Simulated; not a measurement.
# HfMg: a listed cell, distorted in several ways

Computed with an electronic-structure code (DFT PBEsol, scalar-relativistic, plane waves, PAW, unless a step's input says otherwise).

## 1. The starting structure

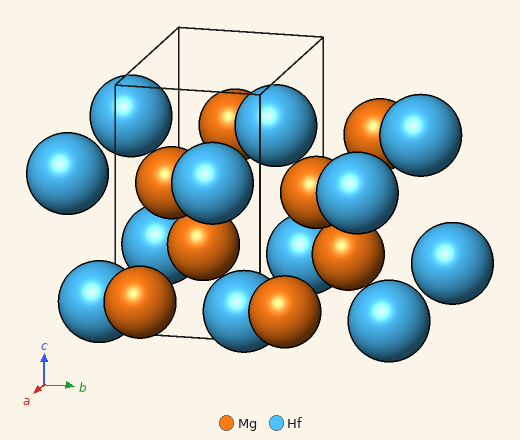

The starting structure, seen slightly off an axis (magnesium orange, hafnium blue). 2×2×1 cells are drawn. Atoms on the faces are drawn again on the opposite ones.

Coordinates:

```cif
data_structure
_symmetry_space_group_name_H-M 'P 1'
_symmetry_Int_Tables_number 1
_cell_length_a 5.0968
_cell_length_b 3.1604
_cell_length_c 5.3725
_cell_angle_alpha 90.000
_cell_angle_beta 90.000
_cell_angle_gamma 90.000
_cell_volume 86.54
loop_
_atom_site_label
_atom_site_type_symbol
_atom_site_fract_x
_atom_site_fract_y
_atom_site_fract_z
_atom_site_occupancy
Mg1 Mg 0.25000 0.50000 0.68321 1
Mg2 Mg 0.75000 0.50000 0.31679 1
Hf1 Hf 0.75000 0.00000 0.81719 1
Hf2 Hf 0.25000 0.00000 0.18281 1
```

The structure comes from the Materials Project (structure only).

## 2. One element swapped: Hf → W, probe on a coarse mesh

Against the listed cell: W takes all sites of Hf, and lengths are scaled by 0.975 as a first guess of the size; strain xx, yy, zz, yz, xz, xy = +1.6, +1.6, +1.6, +0.0, +0.0, +0.0 %.

input.yaml reads:

```yaml
crystal:
  lattice:
    - [5.0519584915, 0.0, 0.0]
    - [0.0, 3.1325824377, 0.0]
    - [0.0, 0.0, 5.3252256041]
  atoms:
    - { symbol: Mg, position: [0.25, 0.5, 0.683213] }
    - { symbol: Mg, position: [0.75, 0.5, 0.316787] }
    - { symbol: W, position: [0.75, 0.0, 0.817194] }
    - { symbol: W, position: [0.25, 0.0, 0.182806] }
basis:
  ecutwfc: 420
kpoints:
  mp_grid: { grid: [4, 6, 4] }
hamiltonian:
  xc: pbesol
scf:
  occupations: { method: gaussian, width: 0.1 }
output:
  forces: true
  stress: true
  eigenvalues: true
```

What time and memory should one allow on 1 thread of an x86-64 CPU, shared host?

About 3.7 s, with a peak of 0.42 GiB.
